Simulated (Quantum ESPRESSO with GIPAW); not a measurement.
# Reading a static ¹⁵N powder pattern: Ge₃N₄

Ge₃N₄ in the hexagonal space group P6₃/m. GIPAW with PBEsol, as programmed for Quantum ESPRESSO, gave the shielding tensors, after the atoms had been relaxed in the given cell. The plot shows what one of the N sites, N(1), would give in a powder that doesn't spin, from the shielding tensor alone; couplings to other nuclei are left out, and 0.39 ppm of broadening is added. No reference line is used, so all values count from the isotropic shift.

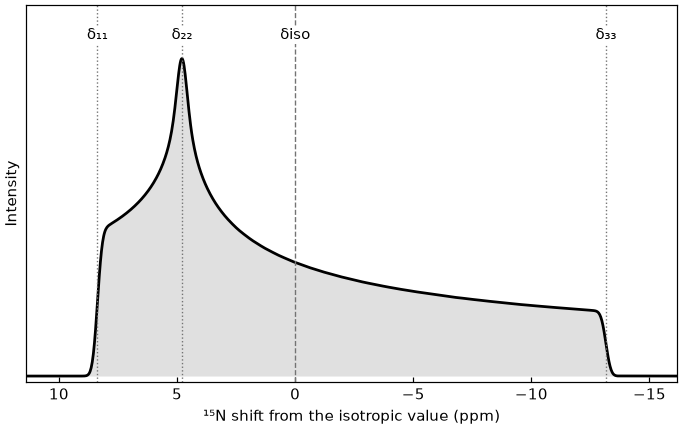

N(1) has three Ge at 1.84 to 1.85 Å. The pattern begins at δ₁₁ = 8.4 ppm, peaks at δ₂₂ = 4.8 ppm and ends at δ₃₃ = −13.2 ppm: the shifts with the field along each of the tensor's own axes. The span is 21.6 ppm and the skew 0.67. Fast spinning at the magic angle would gather all this into one line at zero, the mean of the three. The structure is taken as given: this run doesn't tell whether it is the form that the compound takes at room conditions.

Values given without a source come from calculations.

Wall times in the study that this comes from, which may hold more runs than are used here (PBEsol, Ge3N4, 14 atoms, k-mesh 4×4×9, cutoff 55 Ry), all on 4 MPI ranks of Intel Xeon Platinum 8488C (Sapphire Rapids), shared host:

| program | run | wall time |
| --- | --- | --- |
| Quantum ESPRESSO's pw.x | SCF | 80 s |
| Quantum ESPRESSO's gipaw.x | NMR shieldings | 22 min |

Each time is that of one step. Some steps read the files of earlier runs, which need not all be listed here.

[This study's Quantum ESPRESSO runs used a patched development version (8.0dev).]
